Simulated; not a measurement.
The input:

```
crystal:
  lattice:
    - [5.26373365, 0.0, 0.0]
    - [0.0, 5.3052845292, 0.0]
    - [0.0, 0.0, 8.5824544165]
  atoms:
    - { symbol: Sn, position: [0.7529437955, 0.5046862008, 0.1250893954] }
    - { symbol: Sn, position: [0.7470562045, 0.4953137992, 0.6250893954] }
    - { symbol: Sn, position: [0.2529437955, 0.9953137992, 0.8749106046] }
    - { symbol: Sn, position: [0.2470562045, 0.0046862008, 0.3749106046] }
    - { symbol: F, position: [0.0137457991, 0.6412663751, 0.9569305486] }
    - { symbol: F, position: [0.4862542009, 0.3587336249, 0.4569305486] }
    - { symbol: F, position: [0.5137457991, 0.8587336249, 0.0430694514] }
    - { symbol: F, position: [0.9862542009, 0.1412663751, 0.5430694514] }
    - { symbol: F, position: [0.8945040724, 0.7614110242, 0.2933048993] }
    - { symbol: F, position: [0.6054959276, 0.2385889758, 0.7933048993] }
    - { symbol: F, position: [0.3945040724, 0.7385889758, 0.7066951007] }
    - { symbol: F, position: [0.1054959276, 0.2614110242, 0.2066951007] }
basis:
  ecutwfc: 420
kpoints:
  mp_grid: { grid: [6, 4, 4] }
  band_path:
    path:
      - [[0.0, 0.0, 0.0], [0.5, 0.0, 0.0], [0.5, 0.5, 0.0], [0.0, 0.5, 0.0], [0.0, 0.0, 0.0], [0.0, 0.0, 0.5], [0.5, 0.0, 0.5], [0.5, 0.5, 0.5], [0.0, 0.5, 0.5], [0.0, 0.0, 0.5]]
      - [[0.5, 0.0, 0.0], [0.5, 0.0, 0.5]]
      - [[0.0, 0.5, 0.0], [0.0, 0.5, 0.5]]
      - [[0.5, 0.5, 0.0], [0.5, 0.5, 0.5]]
    npoints: 10
hamiltonian:
  xc: pbe
scf:
  occupations: { method: gaussian, width: 0.02 }
  n_extra_bands: 30
output:
  forces: true
  stress: true
  eigenvalues: true
  populations: true
  dos: { projected: true, de: 0.02, nscf_kmesh: { grid: [9, 6, 6] } }
  bader: false
  write_density: true
  write_potential: true
  elf: true
  volumetric_format: npy
```

Command:
```bash
dft run input.yaml --threads 1 --pin off --max-ram 2560MiB --backend cpu --events-out ev --progress --plain --runs-dir out
```

What will the band structure and density of states look like? The path is Γ–X–S–Y–Γ–Z–U–R–T–Z|X–U|Y–T|S–R.

The bands leave a gap. The gap along this path is 3.31 eV and indirect, from the valence-band top at Γ to the conduction-band bottom at S; the smallest direct gap is 4.04 eV, between X and S. The top valence level at Γ is a single band, not degenerate (spin aside). The top valence band spans 0.8 eV and the lowest conduction band 1.2 eV. The direct gaps are 4.23 eV at X, 4.66 eV at T and 4.76 eV at Z.

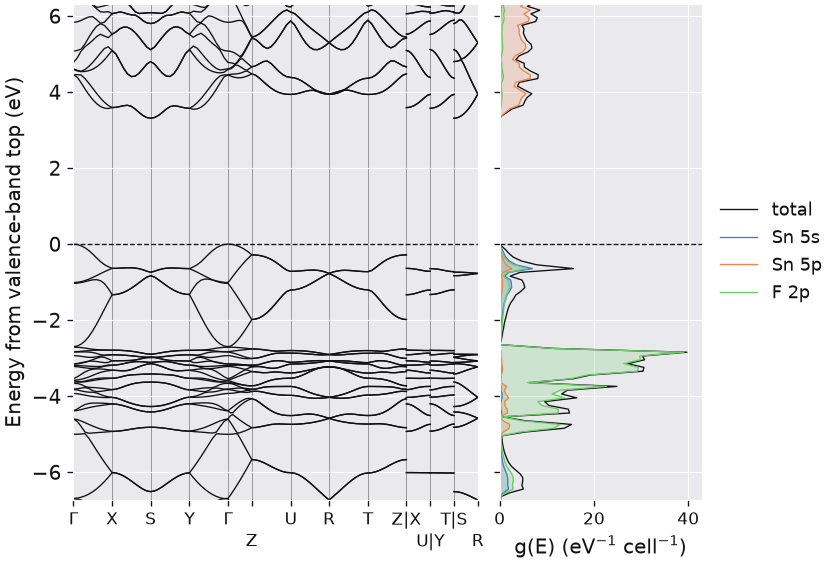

Band structure and density of states. Energies are counted from the top of the valence band. The partial curves are projected on Löwdin-orthogonalised atomic shells.

Run time: the PBE single point behind this (12 atoms in its input) took 3.1 min of wall time on one thread of Intel Xeon 6975P-C (Granite Rapids), with a peak memory of 1.5 GiB. The host was shared with other jobs. The program was a development build.
